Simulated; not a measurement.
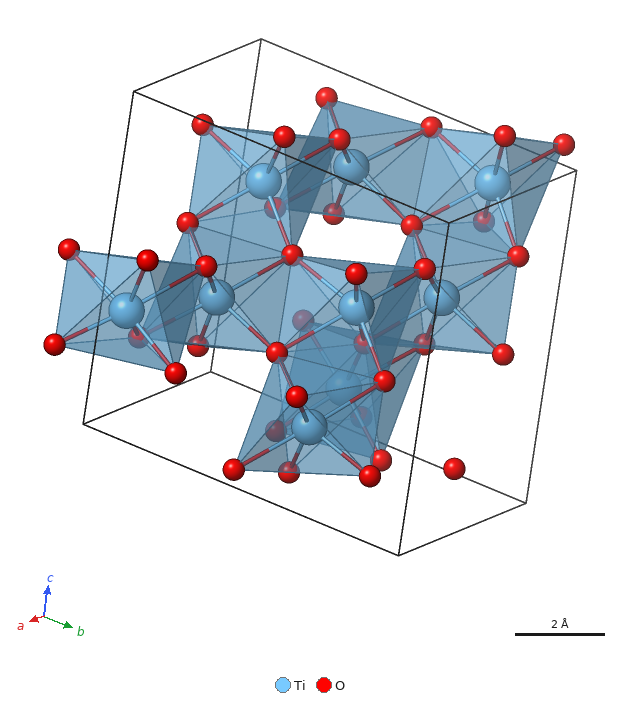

The input geometry (polyhedral view of the cell of the calculation, seen slightly off an axis; polyhedra are completed across the faces of the cell). An atom can appear more than once, as a periodic image.

**Geometry relaxation, with input and output: Ti9O20 (part 1 of 3)**

- system: Ti9O20 (defect cell, 29 atoms in the cell)
- method: DFT PBE+U, scalar-relativistic, plane waves, PAW, Ueff = 4 eV on Ti d, spin-polarised

The structure derives from a Materials Project entry. It belongs to a series of runs on one base structure; here: Ti vacancy (site a), charge +0, atoms relaxed at the host's cell, started again with a moment of 2 μB. Figures and captions count atoms from 1; the log counts them from 0 in places.

**Input file**
```yaml
crystal:
  lattice:
    - [-5.7270011024, -1.9090003675, -4.8875564549]
    - [1.9090003675, -5.7270011024, 4.8875564549]
    - [-1.9090003675, 5.7270011024, 4.8875564549]
  atoms:
    - { symbol: Ti, position: [0.8019722481, 0.6053722379, 0.1996991552] }
    - { symbol: Ti, position: [0.5943269173, 0.1966000103, 0.3946277621] }
    - { symbol: Ti, position: [0.1980277519, 0.397726907, 0.8033999897] }
    - { symbol: Ti, position: [0.4056730827, 0.8003008448, 0.602273093] }
    - { symbol: Ti, position: [0.7005269491, 0.6555727413, 0.5625054579] }
    - { symbol: Ti, position: [0.5, 0.25, 0.75] }
    - { symbol: Ti, position: [0.2994730509, 0.8619785088, 0.9550457922] }
    - { symbol: Ti, position: [0.9069327166, 0.0449542078, 0.3444272587] }
    - { symbol: Ti, position: [0.0930672834, 0.4374945421, 0.1380214912] }
    - { symbol: O, position: [0.6824947506, 0.8352024469, 0.7464787277], spin: 0.333 }
    - { symbol: O, position: [0.5, 0.4573674044, 0.9573674044] }
    - { symbol: O, position: [0.3175052494, 0.063983977, 0.1527076963], spin: 0.333 }
    - { symbol: O, position: [0.9017496643, 0.2604501343, 0.561685404] }
    - { symbol: O, position: [0.0982503357, 0.6599357397, 0.35870047] }
    - { symbol: O, position: [0.4090808212, 0.0105351779, 0.8104101955] }
    - { symbol: O, position: [0.2068578206, 0.6216588272, 0.0120538735] }
    - { symbol: O, position: [0.0, 0.2532055063, 0.2532055063], spin: 0.333 }
    - { symbol: O, position: [0.5909191788, 0.4013293743, 0.6014543567] }
    - { symbol: O, position: [0.7931421794, 0.8051960529, 0.4148010066] }
    - { symbol: O, position: [0.6987647303, 0.438314596, 0.3400642603] }
    - { symbol: O, position: [0.5, 0.0426325956, 0.5426325956] }
    - { symbol: O, position: [0.3012352697, 0.64129953, 0.7395498657] }
    - { symbol: O, position: [0.9112762807, 0.8472923037, 0.1647975531], spin: 0.333 }
    - { symbol: O, position: [0.0887237193, 0.2535212723, 0.936016023], spin: 0.333 }
    - { symbol: O, position: [0.3903950463, 0.5851989934, 0.3783411728] }
    - { symbol: O, position: [0.2001249823, 0.1895898045, 0.5986706257] }
    - { symbol: O, position: [0.0, 0.7467944937, 0.7467944937], spin: 0.333 }
    - { symbol: O, position: [0.6096049537, 0.9879461265, 0.1948039471] }
    - { symbol: O, position: [0.7998750177, 0.3985456433, 0.9894648221] }
  host:
    lattice:
      - [-1.9090003675, 1.9090003675, 4.8875564549]
      - [1.9090003675, -1.9090003675, 4.8875564549]
      - [1.9090003675, 1.9090003675, -4.8875564549]
    atoms:
      - { symbol: Ti, position: [0.0, 0.0, 0.0] }
      - { symbol: Ti, position: [0.75, 0.25, 0.5] }
      - { symbol: O, position: [0.9552981746, 0.4552981746, 0.5] }
      - { symbol: O, position: [0.2052981746, 0.2052981746, 0.0] }
      - { symbol: O, position: [0.5447018254, 0.0447018254, 0.5] }
      - { symbol: O, position: [0.7947018254, 0.7947018254, 0.0] }
basis:
  ecutwfc: 420
  xc_grid: 2
kpoints:
  mp_grid: { grid: [2, 2, 2], shift: [0.5, 0.5, 0.5] }
hamiltonian:
  xc: pbe
  hubbard: { sites: [{ species: Ti, l: d, u_eff: 4.0 }] }
scf:
  occupations: { method: gaussian, width: 0.01 }
output:
  forces: true
  stress: false
  eigenvalues: true
  populations: true
  charged_corrections:
    defect_position: [0.0, 0.0, 0.0]
    epsilon: [[42.7313, 0.0, 0.0], [0.0, 42.7313, 0.0], [0.0, 0.0, 23.026]]
  write_density: true
  write_potential: true
  elf: true
  volumetric_format: npy
magnetization:
  spin_polarized: true
relax:
  adjacent_minimum: "off"
  f_tol: 0.025
  max_steps: 45
```

Run as:
```bash
dft run input.yaml --threads 4 --pin off --max-ram 10240MiB --backend cpu --events-out ev --progress --plain --runs-dir out
```

**Log**
```
Ti: projections on atomic orbitals take those of the free atom [Ne] 3s2 3p6 3d2 4s2, of charge +0.00 (hamiltonian.pseudopotentials.projection_atoms); the dataset's partial waves leave at most 4.1e-7 of an orbital's norm unspanned inside its sphere
O: projections on atomic orbitals take those of the free atom [He] 2s2 2p4, of charge +0.00 (hamiltonian.pseudopotentials.projection_atoms); the dataset's partial waves leave at most 1.9e-8 of an orbital's norm unspanned inside its sphere
Engine: dft, x86_64-unknown-linux-gnu
Pseudopotentials: kind: paw
Pseudopotential: Ti, paw, valence charge 12, recommended cutoff 420 eV (normal), Ti.paw
Pseudopotential: O, paw, valence charge 6, recommended cutoff 420 eV (normal), O.paw
Functional definition: PBE
  parameter kappa = 0.804
  parameter beta = 0.06672455060314922
  exchange = pbe_x(kappa = kappa, mu = beta*pi^2/3)
  correlation = pbe_c(beta = beta)
Crystal: 29 atoms, lattice volume = 356.233 Å³
Basis set: ecut = 420 eV, 6909 PW (Γ), exchange–correlation on 108×108×108 points (8 copies of the dense FFT grid, shifted against one another)
Bands: 144, of which v1, the nominal top of the filled ones, is band 114 counted from 1 (113 counted from 0)
Symmetry: 4 space group operations
Space group: I-4 (ITA 82), of the structure as read, at distance tolerance 7.1e-5 Å
Magnetic group: BNS 82.39 (UNI 699), of the structure as read, at distance tolerance 7.1e-5 Å
k-points: 3 of 8 (time reversal used)
Non-local potential: Ti, projectors of the file, l = 0: 3, l = 1: 2, l = 2: 3, l = 3: 1
Non-local potential: O, projectors of the file, l = 0: 2, l = 1: 2, l = 2: 1
PAW form: soft (Blöchl's): semilocal exchange-correlation on the pseudo side does not see the compensation charge
PAW one-centre angular grid: Ti, 590 points (default); XC on 64 Gauss nodes
PAW one-centre angular grid: O, 110 points (default); XC on 64 Gauss nodes
Initial density: superposition of atomic densities (chi_scale 0.1, normalization cell, long waves kept (reshape's long-wave potential 0.13 eV rms))
Starting moments: Σ|m| = 1.998 μB on 6 of 29 sites
Initial wavefunctions: pseudopotential atomic-orbital guess
Functional: x = pbe(κ = 0.804, μ = 0.2195149727645171), c = pbe(β = 0.06672455060314922)
SCF iter   1: F=—  HF=-33845.913365 eV  |F-HF|=—  |Δ(HF+E_count)|=         —  Δρ=5.54e-2 (↑4.22e-2 ↓5.54e-2)  dr2=3.29e1  dr2_m=1.83e0  M=4.000 μB ∫|m|=4.109 μB  β_m=0.30  ethr=3.10e-3  ⟨swp⟩=4.0  Hψ=3051  notcnv=0  defer=11
preconditioner: auto → Resta (q_TF=auto, 2.533 Å⁻¹)  ε∞=7.0  [insulator: Δε(μ)=0.097 eV  Ē_g=10.018 eV  σ=0.010 eV  W_gap=1.00  n_scr=86 (ndim 8)  ℏωp=24.6 eV  f_vac=0.011  D(μ)=0.00/eV (n_scr^D=0)  ε∞_Penn≈7.0]
spin=Collinear: Resta preconditioning applied to the charge; magnetization (m = ρ↑ − ρ↓) channel mixes plain (no charge-response kernel on spin).
SCF iter   2: F=—  HF=-33843.552550 eV  |F-HF|=—  |Δ(HF+E_count)|=    2.36e0  Δρ=3.97e-2 (↑2.48e-2 ↓3.97e-2)  dr2=1.38e1  dr2_m=4.08e-1  M=2.000 μB ∫|m|=2.400 μB  β_m=0.30  ethr=3.10e-3  ⟨swp⟩=2.0  Hψ=1477  notcnv=0  defer=149
SCF iter   3: F=—  HF=-33842.743119 eV  |F-HF|=—  |Δ(HF+E_count)|=   8.09e-1  Δρ=2.82e-2 (↑1.86e-2 ↓2.82e-2)  dr2=7.33e0  dr2_m=5.06e-1  M=3.500 μB ∫|m|=3.814 μB  β_m=0.30  ethr=3.10e-3  ⟨swp⟩=2.0  Hψ=1108  notcnv=0  defer=149
SCF iter   4: F=—  HF=-33842.312380 eV  |F-HF|=—  |Δ(HF+E_count)|=   4.31e-1  Δρ=1.40e-2 (↑1.03e-2 ↓1.40e-2)  dr2=1.61e0  dr2_m=1.21e-1  M=3.026 μB ∫|m|=3.477 μB  β_m=0.30  ethr=3.10e-3  ⟨swp⟩=2.0  Hψ=1022  notcnv=0  defer=144
SCF iter   5: F=—  HF=-33842.265997 eV  |F-HF|=—  |Δ(HF+E_count)|=   4.64e-2  Δρ=8.80e-3 (↑8.80e-3 ↓6.84e-3)  dr2=3.30e-1  dr2_m=1.21e-1  M=3.530 μB ∫|m|=3.963 μB  β_m=0.30  ethr=7.04e-4  ⟨swp⟩=2.2  Hψ=1153  notcnv=0  defer=145
SCF iter   6: F=—  HF=-33842.342946 eV  |F-HF|=—  |Δ(HF+E_count)|=   7.69e-2  Δρ=7.95e-3 (↑7.95e-3 ↓7.21e-3)  dr2=1.03e-1  dr2_m=1.51e-1  M=4.000 μB ∫|m|=4.470 μB  β_m=1.00  ethr=1.45e-4  ⟨swp⟩=2.3  Hψ=809  notcnv=0  defer=142
SCF iter   7: F=—  HF=-33842.471330 eV  |F-HF|=—  |Δ(HF+E_count)|=   1.28e-1  Δρ=5.65e-3 (↑2.06e-3 ↓5.65e-3)  dr2=1.74e-1  dr2_m=2.90e-2  M=4.000 μB ∫|m|=4.713 μB  β_m=0.30  ethr=4.51e-5  ⟨swp⟩=3.5  Hψ=1257  notcnv=0  defer=142
SCF iter   8: F=—  HF=-33842.498014 eV  |F-HF|=—  |Δ(HF+E_count)|=   2.67e-2  Δρ=2.36e-3 (↑1.86e-3 ↓2.36e-3)  dr2=2.71e-2  dr2_m=9.02e-3  M=4.000 μB ∫|m|=4.759 μB  β_m=1.00  ethr=4.51e-5  ⟨swp⟩=2.0  Hψ=992  notcnv=0  defer=142
SCF iter   9: F=—  HF=-33842.520863 eV  |F-HF|=—  |Δ(HF+E_count)|=   2.28e-2  Δρ=1.13e-3 (↑1.03e-3 ↓1.13e-3)  dr2=5.50e-3  dr2_m=1.44e-3  M=4.000 μB ∫|m|=4.838 μB  β_m=0.30  ethr=1.19e-5  ⟨swp⟩=3.0  Hψ=1216  notcnv=0  defer=142
SCF iter  10: F=—  HF=-33842.535152 eV  |F-HF|=—  |Δ(HF+E_count)|=   1.43e-2  Δρ=6.28e-4 (↑5.90e-4 ↓6.28e-4)  dr2=8.24e-4  dr2_m=9.62e-4  M=4.000 μB ∫|m|=4.866 μB  β_m=0.30  ethr=2.41e-6  ⟨swp⟩=2.3  Hψ=1249  notcnv=0  defer=142
Mixer restart at iter 10: flushing history
spin-set hold released at iteration 10 (site moments contracting): the magnetisation degrees of freedom join the quasi-Newton model from the next iteration; the mixer history was flushed
SCF iter  11: F=—  HF=-33842.540902 eV  |F-HF|=—  |Δ(HF+E_count)|=   5.75e-3  Δρ=5.66e-4 (↑4.86e-4 ↓5.66e-4)  dr2=5.41e-4  dr2_m=8.01e-4  M=4.000 μB ∫|m|=4.893 μB  β_m=0.65  ethr=3.62e-7  ⟨swp⟩=2.2  Hψ=1205  notcnv=0  defer=142
SCF iter  12: F=—  HF=-33842.548304 eV  |F-HF|=—  |Δ(HF+E_count)|=   7.40e-3  Δρ=1.16e-3 (↑5.03e-4 ↓1.16e-3)  dr2=8.89e-3  dr2_m=9.41e-4  M=4.000 μB ∫|m|=4.953 μB  β_m=0.59  ethr=2.37e-7  ⟨swp⟩=2.5  Hψ=1230  notcnv=0  defer=142
SCF iter  13: F=—  HF=-33842.548636 eV  |F-HF|=—  |Δ(HF+E_count)|=   3.32e-4  Δρ=7.57e-4 (↑2.75e-4 ↓7.57e-4)  dr2=3.49e-3  dr2_m=4.20e-4  M=4.000 μB ∫|m|=4.993 μB  β_m=0.48  ethr=2.37e-7  ⟨swp⟩=2.2  Hψ=1270  notcnv=0  defer=142
SCF iter  14: F=—  HF=-33842.548425 eV  |F-HF|=—  |Δ(HF+E_count)|=   2.11e-4  Δρ=2.12e-4 (↑1.54e-4 ↓2.12e-4)  dr2=1.50e-4  dr2_m=8.88e-5  M=4.000 μB ∫|m|=4.997 μB  β_m=0.61  ethr=2.37e-7  ⟨swp⟩=2.0  Hψ=1189  notcnv=0  defer=142
SCF iter  15: F=—  HF=-33842.548488 eV  |F-HF|=—  |Δ(HF+E_count)|=   6.27e-5  Δρ=1.09e-4 (↑4.39e-5 ↓1.09e-4)  dr2=5.79e-5  dr2_m=1.06e-5  M=4.000 μB ∫|m|=5.009 μB  β_m=0.56  ethr=6.57e-8  ⟨swp⟩=2.0  Hψ=1174  notcnv=0  defer=142
iter 16 did not close the SCF: its close was put off for a magnetic moment that had not settled (scf_convergence_deferred on its scf_iter line)
SCF iter  16: F=-33842.548492 eV  HF=-33842.548492 eV  |F-HF|=2.79e-7  |Δ(HF+E_count)|=   3.67e-6  Δρ=2.98e-5 (↑2.23e-5 ↓2.98e-5)  dr2=3.99e-6  dr2_m=1.24e-6  M=4.000 μB ∫|m|=5.013 μB  β_m=0.62  ethr=6.85e-9  ⟨swp⟩=14.0  Hψ=6944  notcnv=0
SCF iter  17: F=-33842.548493 eV  HF=-33842.548493 eV  |F-HF|=2.27e-7  |Δ(HF+E_count)|=   1.55e-6  Δρ=1.69e-5 (↑1.21e-5 ↓1.69e-5)  dr2=1.41e-6  dr2_m=4.05e-7  M=4.000 μB ∫|m|=5.015 μB  ethr=1.75e-9  ⟨swp⟩=7.3  Hψ=5635  notcnv=0
SCF 1 converged in 17 iterations: F = -33842.548493 eV  dr2 = 1.41e-6
  greatest PAW one-centre occupation: 0.999 electrons in one spin orbital (limit 2), on the Ti atom at site 8 (counted from 0), in its partial waves of l = 0
relax step   1: F+E_penalty+E_count = -33842.54849315 eV  Δ(F+E_penalty+E_count) = +0.000e0 eV  max|allowed force component| = 1.372e-2 eV/Å  Δτ_max = 0.0000 Å  (17 SCF iters, dr2 threshold 1.56e-5 eV, accepted)
Initial density: handed on by an earlier stage of this run
Starting moments: Σ|m| = 1.998 μB on 6 of 29 sites; this step starts from the density that it was given
Initial wavefunctions: those handed on with the density
iter 1 solved again at ethr=6.19e-10 eV; its pass at ethr=3.10e-3 eV (dr2=1.41e-6 eV) is discarded
SCF iter   1: F=—  HF=-33842.548493 eV  |F-HF|=—  |Δ(HF+E_count)|=         —  Δρ=1.69e-5 (↑1.21e-5 ↓1.69e-5)  dr2=1.41e-6  dr2_m=4.06e-7  M=4.000 μB ∫|m|=5.015 μB  β_m=0.30  ethr=6.19e-10  ⟨swp⟩=1.0  Hψ=2040  notcnv=0
preconditioner: auto → Resta (q_TF=auto, 2.533 Å⁻¹)  ε∞=7.3  [insulator: Δε(μ)=0.047 eV  Ē_g=9.763 eV  σ=0.010 eV  W_gap=0.50  n_scr=86 (ndim 8)  ℏωp=24.6 eV  f_vac=0.123  D(μ)=28.31/eV (n_scr^D=336)  ε∞_Penn≈7.3]
spin=Collinear: Resta preconditioning applied to the charge; magnetization (m = ρ↑ − ρ↓) channel mixes plain (no charge-response kernel on spin).
SCF iter   2: F=—  HF=-33842.548493 eV  |F-HF|=—  |Δ(HF+E_count)|=   1.11e-7  Δρ=9.42e-6 (↑9.42e-6 ↓9.24e-6)  dr2=3.80e-7  dr2_m=2.02e-7  M=4.000 μB ∫|m|=5.015 μB  β_m=0.42  ethr=6.18e-10  ⟨swp⟩=2.0  Hψ=1032  notcnv=0
SCF iter   3: F=—  HF=-33842.548494 eV  |F-HF|=—  |Δ(HF+E_count)|=   2.36e-7  Δρ=8.49e-6 (↑5.90e-6 ↓8.49e-6)  dr2=2.78e-7  dr2_m=1.27e-7  M=4.000 μB ∫|m|=5.016 μB  β_m=0.71  ethr=1.67e-10  ⟨swp⟩=2.0  Hψ=1050  notcnv=0
SCF iter   4: F=—  HF=-33842.548494 eV  |F-HF|=—  |Δ(HF+E_count)|=   3.65e-7  Δρ=1.14e-5 (↑4.85e-6 ↓1.14e-5)  dr2=9.70e-7  dr2_m=6.75e-8  M=4.000 μB ∫|m|=5.017 μB  β_m=0.52  ethr=1.22e-10  ⟨swp⟩=2.0  Hψ=1155  notcnv=0  recentre
SCF iter   5: F=—  HF=-33842.548494 eV  |F-HF|=—  |Δ(HF+E_count)|=   6.17e-8  Δρ=4.10e-6 (↑1.42e-6 ↓4.10e-6)  dr2=1.06e-7  dr2_m=1.15e-8  M=4.000 μB ∫|m|=5.017 μB  β_m=0.44  ethr=1.22e-10  ⟨swp⟩=2.0  Hψ=1131  notcnv=0
SCF iter   6: F=-33842.548494 eV  HF=-33842.548494 eV  |F-HF|=3.59e-9  |Δ(HF+E_count)|=   2.26e-9  Δρ=9.27e-7 (↑8.69e-7 ↓9.27e-7)  dr2=6.68e-9  dr2_m=9.23e-10  M=4.000 μB ∫|m|=5.017 μB  ethr=4.39e-11  ⟨swp⟩=7.5  Hψ=4229  notcnv=0
SCF 2 converged in 6 iterations: F = -33842.548494 eV  dr2 = 6.68e-9
relax step   2: F+E_penalty+E_count = -33842.54849403 eV  Δ(F+E_penalty+E_count) = -8.803e-7 eV  max|allowed force component| = 1.327e-2 eV/Å  Δτ_max = 0.0000 Å  (6 SCF iters, accepted)
```

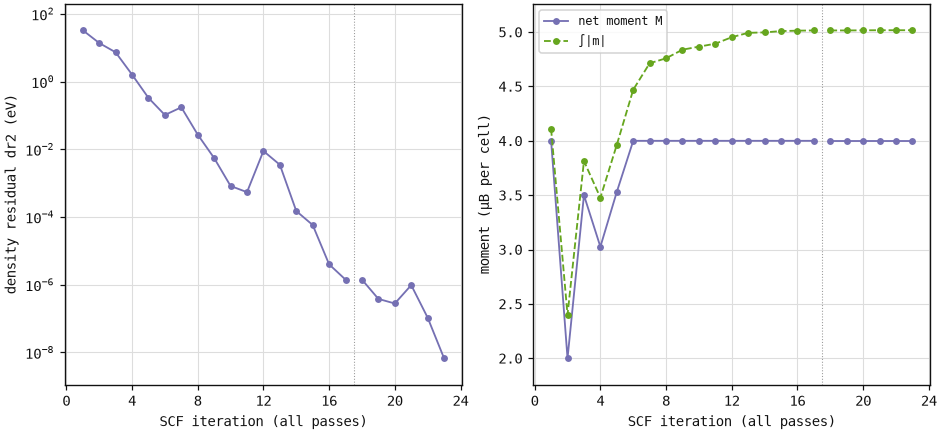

Convergence of the self-consistent field: density residual dr2 and magnetic moment against the SCF iteration. The dotted lines part the SCF passes of the relaxation: geometry steps, rejected trials and re-solves on a re-selected basis. The passes take 17 and 6 iterations. The net moment starts and ends at 4.0 μB per cell, with excursions between 2.0 and 4.0 on the way.

Timing: the PBE+U relaxation behind this (29 atoms in its input) took 22 s of wall time on 4 threads of Intel Xeon Platinum 8488C (Sapphire Rapids), with a peak memory of 1.4 GiB. The machine was shared with other jobs. The program was a development build.
